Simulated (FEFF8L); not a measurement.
# EXAFS of TiBrO at the Ti K edge

TiBrO (space group Pmmn, No. 59); a = 3.487 Å, b = 3.787 Å and c = 8.529 Å. The EXAFS of the Ti atoms was computed with FEFF from the structure: scattering paths within 5 Å, amplitude factor 1. Left: the oscillations, weighted by k². Right: the size of their Fourier transform over k from 3 to 14.5 1/Å. Ticks at the foot mark the neighbours' distances.

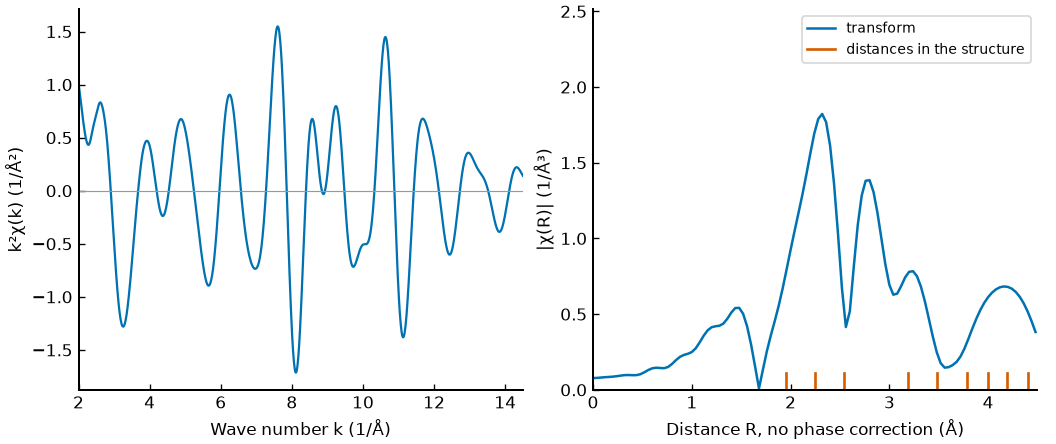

The nearest neighbours are two O at 1.95 Å, two O at 2.24 Å, two Br at 2.54 Å and four Ti at 3.19 Å. The transform's peaks needn't stand at these distances: no phase correction is made, shells interfere, scattering over several neighbours adds peaks of its own, and a heavy neighbour alone can give two peaks. The highest peak lies at 2.32 Å. The damping is that of 77 K in a Debye model with an assumed Debye temperature of 390 K. As all pairs share one Debye temperature, stiff bonds come out too soft and soft ones too stiff.

Run time: 44 s on 1 thread of AMD EPYC 7R43 (Zen 3), shared host (FEFF8L, EXAFS paths, TiBrO, core hole full).
